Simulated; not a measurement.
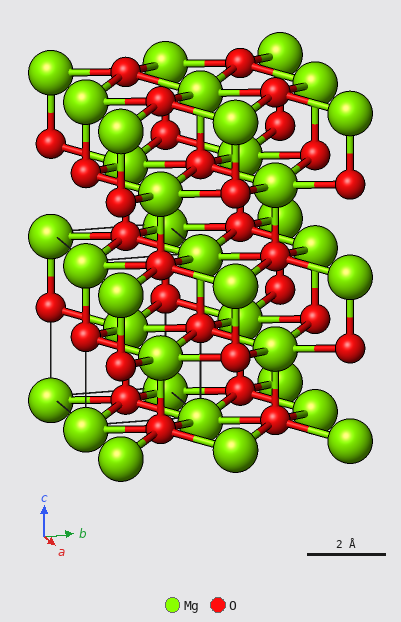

The input geometry (ball-and-stick view of the cell 2 times as large as that of the calculation, set on its symmetry axes, repeated 2 × 2 × 2, seen slightly off an axis). Near neighbours in the crystal (not all of them lie inside the picture): Mg has 5 O at 1.89 to 2.20 Å; O has 5 Mg at 1.89 to 2.20 Å.

Single-point calculation, with input and output: MgO

The run: single-point calculation of MgO (I4mm, 2 atoms in the cell). Method and program: DFT PBE, scalar-relativistic, plane waves, PAW, PAW set soft_1, no spin polarisation.

The structure derives from an entry of the Crystallography Open Database. Figures and captions count atoms from 1; the log counts them from 0 in places.

## The input
```yaml
crystal:
  lattice:
    - [0.0, 2.180399144, 2.180399144]
    - [2.180399144, 0.0, 2.180399144]
    - [2.180399144, 2.180399144, 0.0]
  atoms:
    - { symbol: Mg, position: [0.0266123684, 0.0266123684, -0.0266123684] }
    - { symbol: O, position: [0.4595716224, 0.4595716224, 0.5404283776] }
basis:
  ecutwfc: 520.0
kpoints:
  mp_grid: { grid: [10, 10, 10] }
hamiltonian:
  xc: pbe
  pseudopotentials: { kind: paw, paw: { folder: soft_1 } }
scf:
  occupations: { method: gaussian, width: 0.05 }
output:
  forces: true
  stress: true
  eigenvalues: true
  write_density: true
  write_potential: true
  elf: true
  volumetric_format: npy
```

Hardware: 1 thread of AMD EPYC (Zen 5), 64 GiB of memory available, shared host.

Command:
```bash
dft run input.yaml --threads 1 --pin off --max-ram 2048MiB --backend cpu --events-out ev --progress --plain --runs-dir out
```

## Log
```
Engine: dft, x86_64-unknown-linux-gnu
Pseudopotentials: kind: paw
Pseudopotential: Mg, paw, valence charge 10, recommended cutoff 420 eV (normal), [file]
Pseudopotential: O, paw, valence charge 6, recommended cutoff 420 eV (normal), [file]
Functional definition: PBE
  parameter kappa = 0.804
  parameter beta = 0.06672455060314922
  exchange = pbe_x(kappa = kappa, mu = beta*pi^2/3)
  correlation = pbe_c(beta = beta)
Crystal: 2 atoms, lattice volume = 20.732 Å³
Basis set: ecut = 520 eV, 537 PW (Γ), exchange–correlation on 48×48×48 points (8 copies of the dense FFT grid, shifted against one another)
Bands: 12, of which v1, the nominal top of the filled ones, is band 8 counted from 1 (7 counted from 0)
Symmetry: 8 space group operations
Space group: I4mm (ITA 107), of the structure as read, at distance tolerance 2.7e-5 Å
k-points: 102 of 1000 (time reversal used)
Non-local potential: Mg, projectors of the file, l = 0: 3, l = 1: 2, l = 2: 1
Non-local potential: O, projectors of the file, l = 0: 2, l = 1: 2, l = 2: 1
PAW form: soft (Blöchl's): semilocal exchange-correlation on the pseudo side does not see the compensation charge
PAW one-centre angular grid: Mg, 110 points (default); XC on 64 Gauss nodes
PAW one-centre angular grid: O, 110 points (default); XC on 64 Gauss nodes
Initial density: superposition of atomic densities (chi_scale 0.1, normalization cell, long waves kept (reshape's long-wave potential 0.00 eV rms))
Initial wavefunctions: pseudopotential atomic-orbital guess
Functional: x = pbe(κ = 0.804, μ = 0.2195149727645171), c = pbe(β = 0.06672455060314922)
SCF iter   1: F=—  HF=-2493.913710 eV  |F-HF|=—  |Δ(HF+E_count)|=         —  Δρ=7.03e-2  dr2=5.84e-1  ethr=3.10e-3  ⟨swp⟩=6.0  Hψ=7712  notcnv=0
preconditioner: auto → none  [insulator: Δε(μ)=3.479 eV  Ē_g=17.211 eV  σ=0.050 eV  W_gap=1.00  n_scr=8 (ndim 8)  ℏωp=23.1 eV  f_vac=0.000  D(μ)=0.00/eV (n_scr^D=0)  ε∞_Penn≈2.8]
SCF iter   2: F=—  HF=-2493.861593 eV  |F-HF|=—  |Δ(HF+E_count)|=   5.21e-2  Δρ=2.75e-2  dr2=1.03e-1  ethr=3.10e-3  ⟨swp⟩=2.9  Hψ=2946  notcnv=0
SCF iter   3: F=—  HF=-2493.906165 eV  |F-HF|=—  |Δ(HF+E_count)|=   4.46e-2  Δρ=5.31e-3  dr2=4.89e-3  ethr=6.44e-4  ⟨swp⟩=3.0  Hψ=2338  notcnv=0
SCF iter   4: F=—  HF=-2493.909285 eV  |F-HF|=—  |Δ(HF+E_count)|=   3.12e-3  Δρ=4.49e-4  dr2=3.82e-5  ethr=3.06e-5  ⟨swp⟩=2.0  Hψ=2038  notcnv=0
SCF iter   5: F=—  HF=-2493.909280 eV  |F-HF|=—  |Δ(HF+E_count)|=   4.97e-6  Δρ=4.11e-5  dr2=1.55e-7  ethr=2.39e-7  ⟨swp⟩=2.7  Hψ=1984  notcnv=0
SCF iter   6: F=-2493.909280 eV  HF=-2493.909280 eV  |F-HF|=1.82e-9  |Δ(HF+E_count)|=  8.14e-11  Δρ=6.95e-6  dr2=5.79e-9  ethr=6.25e-10  ⟨swp⟩=9.8  Hψ=8473  notcnv=0
SCF 1 converged in 6 iterations: F = -2493.909280 eV  dr2 = 5.79e-9
  greatest PAW one-centre occupation: 1.000 electrons in one spin orbital (limit 2), on the Mg atom at site 0 (counted from 0), in its partial waves of l = 0
SCF converged after 6 iterations
Free energy (F): -2493.909280 eV
Harris-Foulkes:  -2493.909280 eV  (|F-HF|=1.82e-9)
Internal energy: -2493.909280 eV  (E = F + TS)
E sigma→0 (E₀):  -2493.909280 eV
Fermi energy:    8.675329 eV
--- Per-component energies (eV) ---
  E_band       = -314.117617
  E_kinetic    = 241.426822
  E_local      = -1774.521472  (includes V_loc(G=0)·N_el)
  E_nonlocal   = 246.975548
  E_hartree    = 593.097654
  E_xc         = -99.927609
  E_vxc        = -127.961173  (∫ρ·V_xc dr)
  E_paw        = -463.460915  (= ΣΔE_a)
  E_vpaw       = -86.234635  (= ΣTr[D̂ρ^β])
  E_aug_tail   = 0.000184  (compensation charges beyond the density's cutoff)
  E_ewald      = -1237.499492
  E_smearing   = -0.000000  (= −TS)
  E_closure    = -0.000000  (closes the sum)
  Σ components = -2493.909280   (vs F -2493.909280, Δ=0.00e0)
--- Forces (eV/Å), atoms counted from 1 ---
  atom   1  Mg     0.00000000     0.00000000    -1.66392003
  atom   2  O      0.00000000     0.00000000     1.66393075
  max |Σ_I F_I| component: 1.07e-5 eV/Å
--- Stress (GPa, compression-positive) ---
      -10.252646       0.000000       0.000000
        0.000000     -10.252646       0.000000
        0.000000       0.000000      11.558249
  P = ⅓ Tr σ = -2.9823 GPa (-29.823 kbar)
--- Band table (eV; the first three rows and the last of 102) ---
  k-point 0: bands = ["-65.7428", "-32.4777", "-32.4777", "-32.4723", "-9.9568", "6.6737", "6.7751", "6.7751", "10.5751", "22.1819", "22.3256", "22.3256"]
  k-point 1: bands = ["-65.7423", "-32.4824", "-32.4783", "-32.4738", "-9.8682", "6.1034", "6.6841", "6.7251", "11.2033", "20.9000", "22.4513", "22.4972"]
  k-point 2: bands = ["-65.7410", "-32.4964", "-32.4800", "-32.4758", "-9.6267", "4.9225", "6.5537", "6.5976", "12.4009", "19.2818", "22.6747", "22.7428"]
  k-point 101: bands = ["-65.7357", "-32.5248", "-32.4976", "-32.4976", "-8.7181", "3.2485", "5.6212", "5.6212", "15.3348", "15.8494", "18.8941", "24.3605"]
```

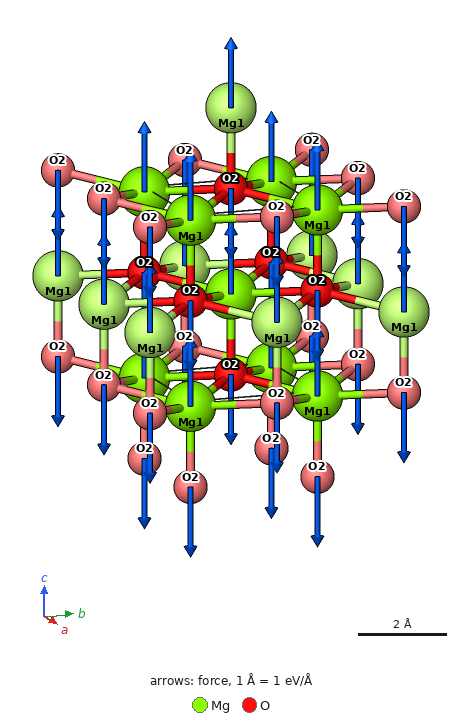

Forces on the atoms as blue arrows (ball-and-stick view of the cell 2 times as large as that of the calculation, set on its symmetry axes, seen slightly off an axis; neighbours outside the cell are drawn fainter; atoms are numbered from 1 in the order of the input). The largest act on O2 (1.66 eV/Å); Mg1 (1.66 eV/Å). The geometry is not a stationary point of this energy.

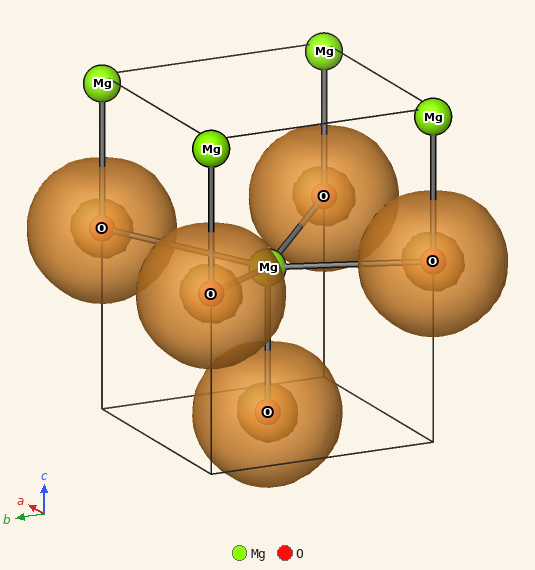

Isosurface of the electron localisation function at 0.7 (orange), seen at an oblique angle. Only the valence region is drawn (cores and ρ < 0.01 e/Å³ removed). Sticks mark near contacts. The outline is the cell set on symmetry axes. Values along the shortest contacts: Mg–O (1.89 Å): the ELF is about 0.35 at the midpoint. In a PAW calculation such maps are meaningful between the atoms, not at the nuclei.

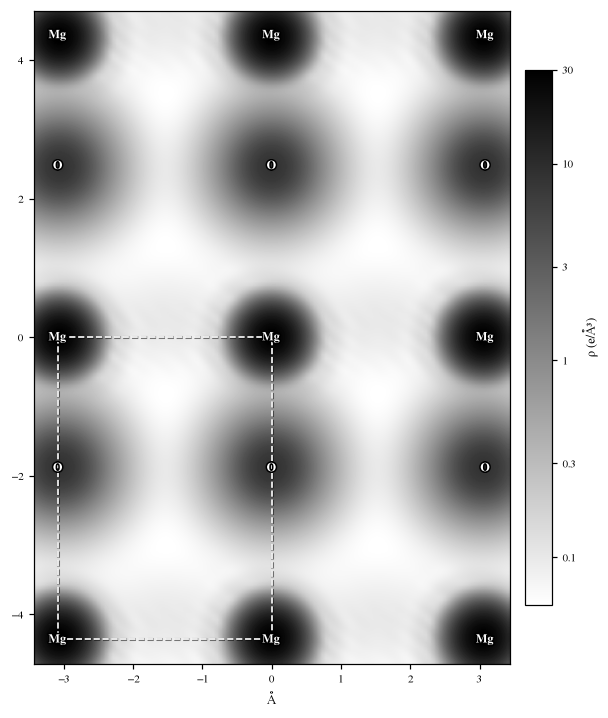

Valence charge density (pseudo) on the (010) plane of the conventional cell. Mg–O (1.89 Å): ρ is about 0.54 e/Å³ halfway. Away from the nuclei the density in this plane falls to 0.06 e/Å³ at its lowest.

## Summary

```tsv
quantity	value
outcome	converged
space group (tolerance 0.01 Å)	I4mm (107)
electrons treated	16
free energy	−2493.9093 eV
Fermi energy	8.675 eV
gap on the k-point mesh	3.80 eV
pressure	−2.98 GPa
largest force (length of the vector)	1.664 eV/Å
wall time	1.4 s
peak memory	0.37 GiB
```
